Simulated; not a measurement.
# Bands of Ti₃Sn along high-symmetry lines

Ti₃Sn in the cubic space group Pm3̄m; a = 4.157 Å. The bands below were calculated with the r²SCAN functional (a plane-wave cutoff of 500 eV and 8 × 8 × 8 k-points). Dots are the computed points. Zero is the Fermi level.

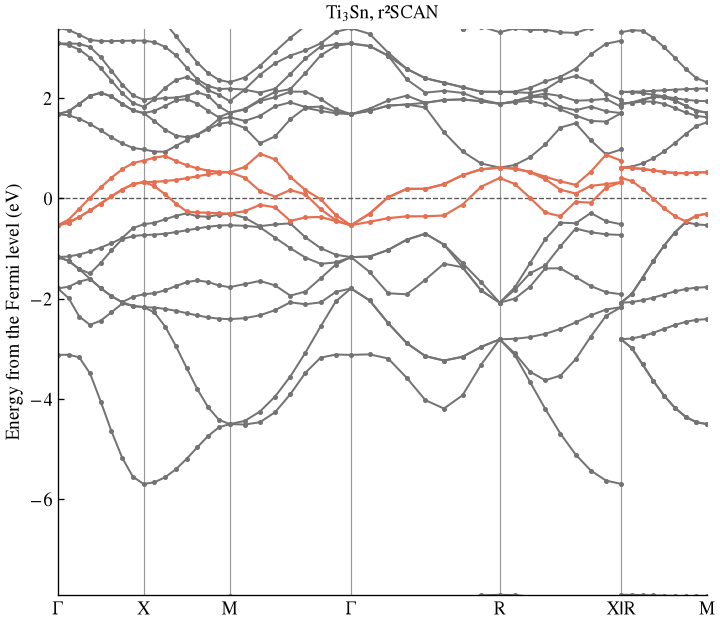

Three bands cross the Fermi level on these lines, so there is no gap. The lowest of them runs from −0.54 eV at Γ to 0.41 eV at R. Another, higher up, runs from −0.54 eV at Γ to 0.61 eV at R. No spin–orbit coupling is included, which for Sn changes the bands noticeably. The run says nothing on whether this crystal structure is the stable one.

The run (SCF, states at listed k-points, bands and DOS, r2SCAN, Ti3Sn, 4 atoms, k-mesh 8×8×8, cutoff 500 eV, dense mesh 12×12×12) took 5.4 s on 4 threads of AMD EPYC 9R14 (Zen 4), shared host.
